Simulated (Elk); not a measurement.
# How all numerical settings together moves the magnetism of CrAgS2, part 2 of 2

Aim: see how far moments and order energies of CrAgS2 move with all numerical settings together, and what each rung costs.

Elk 11.2.3 (patched build); PBEsol; all-electron APW+lo, Dirac cores, scalar-relativistic bands.

So far, largest spin moment in the muffin-tin sphere (μB): step 2 (rung 1 (rgkmax 5, mesh 4×4×4), start ferro +) 2.82; step 3 (rung 2 (rgkmax 6, mesh 4×4×4), start ferro +) 2.84.

The database entry behind the starting cell differs from later determinations by our own check (c about 0.3 % short), so it need not match the best structure at ambient conditions.

## (4) Rung 3 (rgkmax 7, mesh 6×6×6), start ferro +

File elk.in:

```
tasks
  0

xctype
  22

rgkmax
  7.0

nempty
  10

swidth
  0.003

reducebf
  0.6

epsengy
  1e-05

maxscl
  100

lmaxi
  3

lmaxapw
  8

lmaxo
  6

gmaxvr
  12.0

spinpol
  .true.

sppath
  './'

avec
  3.30456407413 1.90789095769 12.90116025282
  -3.30456407413 1.90789095769 12.90116025282
  0.00000000000 -3.81578191558 12.90116025282

atoms
  3
  'Cr.in'
  1
  0.0000000000 0.0000000000 0.0000000000   0.000000 0.000000 -0.450000
  'Ag.in'
  1
  0.1560000000 0.1560000000 0.1560000000   0.000000 0.000000 0.000000
  'S.in'
  2
  0.2713000000 0.2713000000 0.2713000000   0.000000 0.000000 0.000000
  0.7341000000 0.7341000000 0.7341000000   0.000000 0.000000 0.000000

ngridk
  6 6 6
```

Command:

```console
> OMP_NUM_THREADS=2 elk
```

Numbers of over 12 decimals in the logs are rounded to 6 here.

What it wrote:

```text
Warning(init1): few empty states an atom for a second variation :    10.00000000
 they are its basis, with spin, DFT+U, afieldc (12 by default), in Hartree-Fock and RDMFT; 30 and more for pressures
Warning(gndstate): core states of species 3 leak from the muffin-tin :   0.2310518242E-03

--- INFO.OUT ---
┌─────────────────────────┐
│ Elk code version 11.2.3 │
└─────────────────────────┘

All units are atomic (Hartree, Bohr, etc.)

┌─────────────────────────────────────────────────┐
│ Ground-state run starting from atomic densities │
[...]
error                       :   0.2134162425E-02

Moments :
 interstitial                :   0.2169734666
 muffin-tins
  species : 1 (Cr)
   atom 1                    :    2.851992004
  species : 2 (Ag)
   atom 1                    :   0.1459744666E-01
  species : 3 (S)
   atom 1                    :  -0.6245191742E-01
   atom 2                    :  -0.2452017357E-01
 total in muffin-tins        :    2.779617360
 total moment                :    2.996590827

┌──────────────────────────────┐
│ Self-consistent loop stopped │
└──────────────────────────────┘

Warning : core states of species 3 leak from the muffin-tin :   0.2310518242E-03

Wrote STATE.OUT

[key lines of the parts left out:]
total energy                :     -7161.8251941777
```

Elapsed: 7 min, on 2 threads of Arm Neoverse V2, shared host; peak memory 0.29 GiB; 14 min of CPU time.

Numbers from this step:

```
magnetization  : 2.997 μB
final state    : ferromagnetic
largest moment : 2.852 μB
```

The largest moment moves by +0.01 μB from rung 2, at 4.0 times its CPU time.

## (5) Rung 4 (rgkmax 8, mesh 8×8×8), start ferro +

elk.in: that of step 4 with these lines changed.

```diff
@@ -7,6 +7,6 @@
 rgkmax
-  7.0
+  8.0
 
 nempty
-  10
+  16
 
@@ -28,9 +28,9 @@
 lmaxapw
+  10
+
+lmaxo
   8
 
-lmaxo
-  6
-
 gmaxvr
-  12.0
+  16.0
 
@@ -61,2 +61,2 @@
 ngridk
-  6 6 6
+  8 8 8
```

Command:

```console
> OMP_NUM_THREADS=2 elk
```

What it wrote:

```text
Warning(gndstate): core states of species 3 leak from the muffin-tin :   0.2312046393E-03

--- INFO.OUT ---
┌─────────────────────────┐
│ Elk code version 11.2.3 │
└─────────────────────────┘

All units are atomic (Hartree, Bohr, etc.)

┌─────────────────────────────────────────────────┐
│ Ground-state run starting from atomic densities │
└─────────────────────────────────────────────────┘

Lattice vectors :
   3.304564074       1.907890958       12.90116025
  -3.304564074       1.907890958       12.90116025
[...]
error                       :   0.4078639722E-03

Moments :
 interstitial                :   0.2111685612
 muffin-tins
  species : 1 (Cr)
   atom 1                    :    2.858508403
  species : 2 (Ag)
   atom 1                    :   0.1453071221E-01
  species : 3 (S)
   atom 1                    :  -0.6280479351E-01
   atom 2                    :  -0.2403023920E-01
 total in muffin-tins        :    2.786204083
 total moment                :    2.997372644

┌──────────────────────────────┐
│ Self-consistent loop stopped │
└──────────────────────────────┘

Warning : core states of species 3 leak from the muffin-tin :   0.2312046393E-03

Wrote STATE.OUT

[key lines of the parts left out:]
total energy                :     -7161.8362970733
```

Wall time 34 min (2 threads); peak memory 0.54 GiB.

Numbers from this step:

- magnetization: 2.997 μB
- final state: ferromagnetic
- largest moment: 2.859 μB

The largest moment moves by +0.01 μB from rung 3, at 4.9 times its CPU time.

## (6) Another try

A slip in the input shows what the program catches and what it lets pass.

File elk.in:

```
tasks
  0

xctype
  22

rgkmax
  7.0

nempty
  0

swidth
  0.003

reducebf
  0.6

epsengy
  1e-05

maxscl
  60

lmaxi
  3

spinpol
  .true.

sppath
  './'

avec
  3.30456407413 1.90789095769 12.90116025282
  -3.30456407413 1.90789095769 12.90116025282
  0.00000000000 -3.81578191558 12.90116025282

atoms
  3
  'Cr.in'
  1
  0.0000000000 0.0000000000 0.0000000000   0.000000 0.000000 -0.450000
  'Ag.in'
  1
  0.1560000000 0.1560000000 0.1560000000   0.000000 0.000000 0.000000
  'S.in'
  2
  0.2713000000 0.2713000000 0.2713000000   0.000000 0.000000 0.000000
  0.7341000000 0.7341000000 0.7341000000   0.000000 0.000000 0.000000

ngridk
  8 8 8
```

Command:

```console
> OMP_NUM_THREADS=2 elk
```

What it wrote:

```text
┌─────────────────────────────────┐
│ Elk code version 11.2.3 started │
└─────────────────────────────────┘

Error(readinput): nempty <= 0 :    0.000000000
```

It took 0.01 s on 2 threads; peak memory 0.04 GiB.

The program refused the input before any cycle.

The fault put into the input: no empty states.

Spin-polarised states are built from the spinless ones, so without empty states the majority spin has nowhere to go; ten or more an atom are usual.

## (7) The rungs together

Ladder, by row:

```csv
rung,rgkmax,mesh,empty states an atom,state from the first start,"moment, first (μB)",CPU time (s)
1,5,4x4x4,4,ferromagnetic,2.819,105.3
2,6,4x4x4,6,ferromagnetic,2.838,207.2
3,7,6x6x6,10,ferromagnetic,2.852,829.9
4,8,8x8x8,16,ferromagnetic,2.859,4045
```

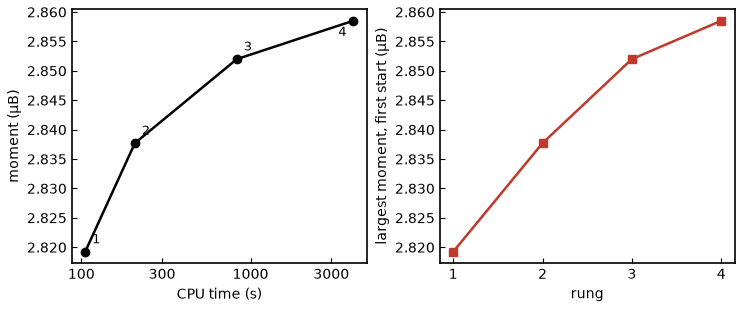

Result against cost, rungs numbered as in the table, and the moment by rung.

## (8) Results

```yaml
range_of_the_moment_in_the_table_first_start: 2.82 to 2.86 μB
range_of_cpu_time: 1.8 min to 67 min
first_rung_from_which_all_stay_within_0p03_mu_b_of_the_last: 2
```

In words: From rung 2 on the result stays within 0.021 μB of the last rung, inside the margin of 0.03 μB set for it, at 5.1 % of the last rung's cost. Only the parallel start was run, so no other order was compared. With a GGA and lmaxo under 10 this build's totals carry angular errors that reach some ten meV an atom in oxides, so smaller differences are in doubt.

[Logs and program files are shortened in this print: banners, set-up blocks, solver, clock and traceback lines can be left out without a mark of their own.]

[Logs are printed without paths, hosts, clocks, repeated set-up lines and the standing remarks that a program may print on its own settings, such as how far it seeks lower states.]

[Hosts, paths, dates, database ids (printed as entryN), source tags and the programs' standing remarks are cut or masked in the printed files.]

[Where a cell is said to come from a database of computed structures, the database is the Materials Project.]
